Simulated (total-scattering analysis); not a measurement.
# Disordered 58SiO₂–16TiO₂–26K₂O (mol %): neutron diffraction with two isotopes of Ti

The sample is disordered 58SiO₂–16TiO₂–26K₂O (mol %) at 1200 K, 999 atoms in a periodic box. The method: classical molecular dynamics, Morse and Coulomb pair potential with partial charges (Pedone, Malavasi, Menziani, Cormack and Segre, J. Phys. Chem. B 110, 11780 (2006)). The density is 2.24 g/cm³. All curves are averages over 8.0 ps. How it was made: 999 atoms placed at random at 2.48 g/cm³, melted at 4000 K for 8 ps, cooled at 150 K/ps. F(Q) was worked out twice from the same atoms, with all Ti as ⁴⁶Ti and as ⁴⁸Ti.

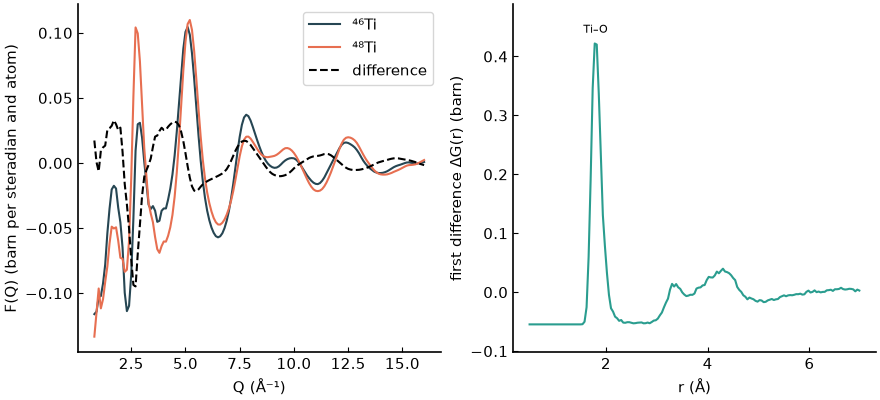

⁴⁶Ti scatters neutrons with a length of 4.72 fm, ⁴⁸Ti with −5.86 fm. All other atoms scatter as before, so in the difference of the two F(Q) every pair without Ti cancels. The right panel shows the same difference by distance, taken straight from the pair functions: a peak at 1.80 Å for Ti–O. The negative length of ⁴⁸Ti turns the waves of its pairs with other elements upside down.

Unless a measurement is named, the values are calculated.

Measured cost: 2.7 min on 1 thread of Intel Xeon Platinum 8488C (Sapphire Rapids), shared host (LAMMPS, dynamics of 36979 steps in all, K58Ti18Si64O193, 999 atoms).
